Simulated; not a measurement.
**CH2AlBrS: a spread of methods and bases**

How do the results and run time of CH2AlBrS respond when the settings are drawn wide?

Method: the settings change from run to run; program: unnamed code, Gaussian basis.

## (1) The geometry

The geometry comes from an earlier relaxation with PBE0-D4 in a triple-zeta def2 set; it is a stationary point.

SMILES `[Br][Al]1[CH2][S]1`, 6 atoms, charge 0, spin multiplicity 1.

Atoms are counted from 1 here; the program's logs count them from 0.

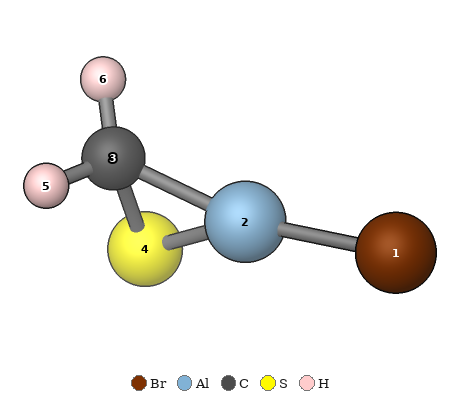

The geometry (bromine brown, aluminium light blue, carbon dark grey, sulfur yellow, hydrogen pink); atoms are numbered from 1 in the order of the file.

As a file:

```
Br   -1.73936   -2.62963    0.43164
Al   -0.67417   -0.74652   -0.07570
C     0.66975    0.57388    0.16711
S    -0.50591    0.94395   -1.31739
H     0.59827    1.35336    0.92138
H     1.69352    0.44086   -0.17314
```

## (2) wPBEh/pcseg-2

Set apart from the defaults: charge -1, multiplicity 2, atoms shaken by 0.15 Å, finite nuclei, a point charge of 0.50 e beside it, relativity set to none.

Contents of in.yaml:

```yaml
crystal:
  periodic: [false, false, false]
  atoms:
    - {symbol: Br, position_ang: [-1.670571, -2.829170, 0.698337]}
    - {symbol: Al, position_ang: [-0.708438, -0.820336, 0.024010]}
    - {symbol: C, position_ang: [0.769641, 0.442876, 0.158035]}
    - {symbol: S, position_ang: [-0.364191, 0.820490, -1.462306]}
    - {symbol: H, position_ang: [0.628620, 1.622252, 0.900489]}
    - {symbol: H, position_ang: [1.706681, 0.304072, -0.258493]}
basis:
  gaussian: {orbitals: pcseg-2, nuclear_model: gaussian, point_charges: [{charge: 0.50, position_ang: [5.174, 0.162, 0.614]}]}
total_charge: -1
magnetization: {spin_polarized: true, initial_magnetization: 1}
hamiltonian: {xc: {name: wPBEh}, pseudopotentials: {relativity: none}}
```

Started as:

```
> dft run in.yaml --threads 2 --pin off --events-out ev --progress --plain --max-ram 4352MiB
```

What it wrote:

```text
Functional definition: wPBEh
  name "wPBEh"
  cite "Heyd, Scuseria & Ernzerhof, J. Chem. Phys. 118, 8207 (2003) doi:10.1063/1.1564060"
  cite "Krukau, Vydrov, Izmaylov & Scuseria, J. Chem. Phys. 125, 224106 (2006) doi:10.1063/1.2404663"
  cite "Heyd & Scuseria, J. Chem. Phys. 120, 7274 (2004) doi:10.1063/1.1668634"
  cite "Ernzerhof & Perdew, J. Chem. Phys. 109, 3313 (1998) doi:10.1063/1.476928"
  cite "Perdew, Burke & Ernzerhof, Phys. Rev. Lett. 77, 3865 (1996) doi:10.1103/PhysRevLett.77.3865"
  parent pbe
  parameter a = 0.25
  parameter omega = 0.11/bohr
  exchange = wpbe_x - a*pbe_x_sr(omega) + a*exact_x_sr(omega)
  correlation = pbe_c
1219 factors; their error is unknown
80 factors; integrals over basis functions are off by at most 4.6e-7 eV
mean field evaluation 1: about -88531.1941 eV, gradient 3.0e1 eV
mean field evaluation 2: about -88514.2049 eV, gradient 5.6e1 eV
mean field evaluation 4: about -88536.2714 eV, gradient 3.2e0 eV
mean field evaluation 8: about -88536.3453 eV, gradient 2.3e-1 eV
mean field evaluation 16: about -88536.7850 eV, gradient 4.0e-3 eV
mean field evaluation 32: about -88536.5001 eV, gradient 1.8e0 eV
mean field -88536.78497049 eV, -3253.6668352772 hartree, gradient 1.6e-5 eV, S^2 0.754508; 3 other end points of the search recorded, 0 dependent functions left out
reference -88536.78501490 eV, -3253.6668369092 hartree; 37, 36 occupied and 132, 133 virtual orbitals, 1219 factors
Total energy: -88536.78501490 eV, -3253.6668369092 hartree
```

Wall time 15 s (2 threads of Arm Neoverse V1, shared host); peak memory 0.64 GiB.

⟨S²⟩ 0.755.

## (3) SPW92/def2-TZVPP

This run has unrestricted orbitals, density fitting with cc-pVTZ-jkfit.

Contents of in.yaml:

```yaml
crystal:
  periodic: [false, false, false]
  atoms:
    - {symbol: Br, position_ang: [-1.739364, -2.629629, 0.431643]}
    - {symbol: Al, position_ang: [-0.674175, -0.746523, -0.075698]}
    - {symbol: C, position_ang: [0.669755, 0.573884, 0.167111]}
    - {symbol: S, position_ang: [-0.505906, 0.943950, -1.317391]}
    - {symbol: H, position_ang: [0.598272, 1.353358, 0.921375]}
    - {symbol: H, position_ang: [1.693519, 0.440859, -0.173141]}
basis:
  gaussian: {orbitals: def2-TZVPP, fitting: {mean_field: cc-pVTZ-jkfit}}
magnetization: {spin_polarized: true, initial_magnetization: 0}
hamiltonian: {xc: {name: SPW92}}
output: {forces: true}
```

Launched as before.

What it wrote:

```text
Functional definition: SPW92
  name "SPW92"
  cite "Dirac, Proc. Camb. Phil. Soc. 26, 376 (1930) doi:10.1017/S0305004100016108"
  cite "Slater, Phys. Rev. 81, 385 (1951) doi:10.1103/PhysRev.81.385"
  cite "Perdew & Wang, Phys. Rev. B 45, 13244 (1992) doi:10.1103/PhysRevB.45.13244"
  exchange = slater_x
  correlation = pw_c
588 factors; integrals over basis functions are off by at most 1.3e0 eV
mean field evaluation 1: about -88366.7837 eV, gradient 5.0e1 eV
mean field evaluation 2: about -88323.5919 eV, gradient 8.4e1 eV
mean field evaluation 4: about -88377.9147 eV, gradient 1.1e1 eV
mean field evaluation 8: about -88378.4620 eV, gradient 1.8e-1 eV
mean field evaluation 16: about -88378.4603 eV, gradient 2.4e-5 eV
mean field -88378.46033354 eV, -3247.8485121855 hartree, gradient 2.4e-5 eV, S^2 0.000000; 0 other end points of the search recorded, 0 dependent functions left out
the calculation of the forces begins
reference -88378.46036806 eV, -3247.8485134542 hartree; 36, 36 occupied and 155, 155 virtual orbitals, 588 factors
Total energy: -88378.46036806 eV, -3247.8485134542 hartree
Atom 0 at    -1.739364    -2.629629     0.431643 Å, force     0.057487     0.109135    -0.034198 eV/Å
Atom 1 at    -0.674175    -0.746523    -0.075698 Å, force     0.009489    -0.050067     0.051794 eV/Å
Atom 2 at     0.669755     0.573884     0.167111 Å, force    -0.333359    -0.165690    -0.193346 eV/Å
Atom 3 at    -0.505906     0.943950    -1.317391 Å, force     0.025331    -0.021733     0.042916 eV/Å
Atom 4 at     0.598272     1.353358     0.921375 Å, force    -0.035968     0.194956     0.223149 eV/Å
Atom 5 at     1.693519     0.440859    -0.173141 Å, force     0.277020    -0.066601    -0.090315 eV/Å
Dipole moment:     0.090339    -0.193215     0.251223 e Å
```

It took 2.7 s on 2 threads of Arm Neoverse V1, shared host.

Largest force 0.419 eV/Å, dipole 1.58 D, ⟨S²⟩ 0.000.

## (4) MP2/def2-TZVPD

This run has charge +1, multiplicity 2, high accuracy.

in.yaml, as its differences from that of step 3:

```diff
@@ -10,5 +10,8 @@
 basis:
-  gaussian: {orbitals: def2-TZVPP, fitting: {mean_field: cc-pVTZ-jkfit}}
-magnetization: {spin_polarized: true, initial_magnetization: 0}
-hamiltonian: {xc: {name: SPW92}}
+  gaussian: {orbitals: def2-TZVPD}
+total_charge: 1
+magnetization: {spin_polarized: true, initial_magnetization: 1}
+hamiltonian: {xc: {name: HF}}
+correlation: {method: mp2}
+accuracy: high
 output: {forces: true}
```

Launched as before.

What it wrote:

```text
Functional definition: HF
  name "HF"
  cite "Fock, Z. Phys. 61, 126 (1930) doi:10.1007/BF01340294"
  parent pbe
  exchange = exact_x
  correlation = 0
3034 factors; integrals over basis functions are off by at most 4.2e-9 eV
mean field evaluation 1: about -88453.4107 eV, gradient 1.9e1 eV
mean field evaluation 2: about -88453.4233 eV, gradient 1.9e1 eV
mean field evaluation 4: about -88455.6602 eV, gradient 2.5e0 eV
mean field evaluation 8: about -88455.7884 eV, gradient 4.3e-1 eV
mean field evaluation 16: about -88455.8168 eV, gradient 1.6e-5 eV
mean field evaluation 32: about -88456.1508 eV, gradient 2.4e-8 eV
mean field evaluation 64: about -88455.5952 eV, gradient 5.3e0 eV
mean field -88456.15075044 eV, -3250.7035823460 hartree, gradient 2.5e-8 eV, S^2 0.765904; 11 other end points of the search recorded, 0 dependent functions left out
20 core orbitals not correlated: weight in the atoms' cores, before any rotation towards them, 1.000 or more for the frozen orbitals, at most 0.000 for the correlated occupied ones
reference -88456.15075044 eV, -3250.7035823460 hartree; 16, 15 occupied and 165, 166 virtual orbitals, 3034 factors
second order -17.09076320 eV of doubles, -0.00000000 eV of singles
the calculation of the forces begins
Total energy: -88473.24151363 eV, -3251.3316563091 hartree
Atom 0 at    -1.739364    -2.629629     0.431643 Å, force     0.340995     0.771701    -0.303916 eV/Å
Atom 1 at    -0.674175    -0.746523    -0.075698 Å, force    -0.452301    -3.125869     2.157885 eV/Å
Atom 2 at     0.669755     0.573884     0.167111 Å, force    -0.798872    -0.552467    -0.340024 eV/Å
Atom 3 at    -0.505906     0.943950    -1.317391 Å, force     0.822404     2.354315    -1.142103 eV/Å
Atom 4 at     0.598272     1.353358     0.921375 Å, force    -0.068928     0.369587    -0.072756 eV/Å
Atom 5 at     1.693519     0.440859    -0.173141 Å, force     0.156702     0.182734    -0.299085 eV/Å
Dipole moment:     0.596223     1.066961    -0.294643 e Å
```

Run time: 2 min. Hardware: 2 threads of Arm Neoverse V1, shared host; peak memory 1.3 GiB.

Largest force 3.825 eV/Å, ⟨S²⟩ 0.766.

## (5) B97/x2c-TZVPPall

Options: charge -1, multiplicity 2, atoms shaken by 0.03 Å, a grid of angular degree 11, high accuracy.

Contents of in.yaml:

```yaml
crystal:
  periodic: [false, false, false]
  atoms:
    - {symbol: Br, position_ang: [-1.753956, -2.660741, 0.431594]}
    - {symbol: Al, position_ang: [-0.723204, -0.694691, -0.164263]}
    - {symbol: C, position_ang: [0.689679, 0.536541, 0.143155]}
    - {symbol: S, position_ang: [-0.501981, 0.968396, -1.325600]}
    - {symbol: H, position_ang: [0.602501, 1.312601, 0.891214]}
    - {symbol: H, position_ang: [1.677816, 0.471986, -0.169689]}
basis:
  gaussian: {orbitals: x2c-TZVPPall, final_grid: {core_spheres: 5, valence_spheres: 4, degree: 11}}
total_charge: -1
magnetization: {spin_polarized: true, initial_magnetization: 1}
hamiltonian: {xc: {name: B97}}
accuracy: high
```

The command is unchanged.

What it wrote:

```text
Functional definition: B97
  name "B97"
  cite "Becke, J. Chem. Phys. 107, 8554 (1997) doi:10.1063/1.475007"
  parameter cx = 0.1943
  parameter cx0 = 0.8094
  parameter cx1 = 0.5073
  parameter cx2 = 0.7481
  parameter css0 = 0.1737
  parameter css1 = 2.3487
  parameter css2 = -2.4868
  parameter cos0 = 0.9454
  parameter cos1 = 0.7471
  parameter cos2 = -4.5961
  exchange = spin_sum(e_x_unif_s*poly(b97_u_x, cx0, cx1, cx2)) + cx*exact_x
  correlation = spin_sum(e_c_pw_same_spin*poly(b97_u_same, css0, css1, css2))
      + integral(e_c_pw_opposite_spin*poly(b97_u_opposite, cos0, cos1, cos2))
3007 factors; integrals over basis functions are off by at most 2.7e-8 eV
mean field evaluation 1: about -89455.4054 eV, gradient 3.1e1 eV
mean field evaluation 2: about -89443.3322 eV, gradient 5.2e1 eV
mean field evaluation 4: about -89460.4051 eV, gradient 3.0e0 eV
mean field evaluation 8: about -89460.5782 eV, gradient 4.5e-1 eV
mean field evaluation 16: about -89460.5805 eV, gradient 3.1e-3 eV
mean field evaluation 32: about -89460.5805 eV, gradient 2.2e-6 eV
mean field -89460.58048740 eV, -3287.6156943525 hartree, gradient 6.7e-8 eV, S^2 0.753148; 3 other end points of the search recorded, 0 dependent functions left out
reference -89460.58049049 eV, -3287.6156944661 hartree; 37, 36 occupied and 154, 155 virtual orbitals, 3007 factors
Total energy: -89460.58049049 eV, -3287.6156944661 hartree
Relativity: scalar
```

It took 27 s on 2 threads of Arm Neoverse V1, shared host; peak memory 1.1 GiB.

⟨S²⟩ 0.753.

## (6) RPBE/def2-SVPD

Options: atoms shaken by 0.15 Å, D3(BJ) with three-body dispersion.

Contents of in.yaml:

```yaml
crystal:
  periodic: [false, false, false]
  atoms:
    - {symbol: Br, position_ang: [-1.691573, -2.802812, 0.272545]}
    - {symbol: Al, position_ang: [-0.595282, -0.818292, 0.047828]}
    - {symbol: C, position_ang: [0.577247, 0.605751, 0.027360]}
    - {symbol: S, position_ang: [-0.500178, 0.886455, -1.399933]}
    - {symbol: H, position_ang: [0.526641, 1.196342, 1.009678]}
    - {symbol: H, position_ang: [1.761513, 0.348553, -0.257560]}
basis:
  gaussian: {orbitals: def2-SVPD}
hamiltonian: {xc: {name: RPBE}, dispersion: d3bjatm}
output: {forces: true}
```

Same command.

What it wrote:

```text
Functional definition: RPBE
  name "RPBE"
  cite "Hammer, Hansen & Nørskov, Phys. Rev. B 59, 7413 (1999) doi:10.1103/PhysRevB.59.7413"
  cite "Perdew, Burke & Ernzerhof, Phys. Rev. Lett. 77, 3865 (1996) doi:10.1103/PhysRevLett.77.3865"
  parameter kappa = 0.804
  parameter beta = 0.06672455060314922
  exchange = rpbe_x(kappa = kappa, mu = beta*pi^2/3)
  correlation = pbe_c(beta = beta)
1235 factors; their error is unknown
mean field evaluation 1: about -88521.1178 eV, gradient 5.4e1 eV
mean field evaluation 2: about -88484.7737 eV, gradient 1.1e2 eV
mean field evaluation 4: about -88528.5106 eV, gradient 1.5e1 eV
mean field evaluation 8: about -88529.1468 eV, gradient 1.8e-1 eV
mean field evaluation 16: about -88529.0841 eV, gradient 8.7e-4 eV
mean field -88529.08410514 eV, -3253.3838336954 hartree, gradient 8.1e-5 eV, S^2 0.000000; 0 other end points of the search recorded, 0 dependent functions left out
the calculation of the forces begins
reference -88529.08415748 eV, -3253.3838356189 hartree; 36, 36 occupied and 92, 92 virtual orbitals, 1235 factors
Total energy: -88530.33296764 eV, -3253.4297285457 hartree
Atom 0 at    -1.691573    -2.802812     0.272545 Å, force     0.224997     0.408925     0.059868 eV/Å
Atom 1 at    -0.595282    -0.818292     0.047828 Å, force    -1.340637    -1.073582    -1.144199 eV/Å
Atom 2 at     0.577247     0.605751     0.027360 Å, force     4.825231     0.000498     2.039249 eV/Å
Atom 3 at    -0.500178     0.886455    -1.399933 Å, force    -1.149218    -0.260319    -0.339200 eV/Å
Atom 4 at     0.526641     1.196342     1.009678 Å, force     0.114243     0.106355    -1.376828 eV/Å
Atom 5 at     1.761513     0.348553    -0.257560 Å, force    -2.674617     0.818123     0.761110 eV/Å
Dipole moment:     0.107946    -0.273428     0.444666 e Å
```

It took 2.7 s on 2 threads of Arm Neoverse V1, shared host.

Largest force 5.238 eV/Å, dipole 2.56 D.

(Part 1 of 2 ends here.)
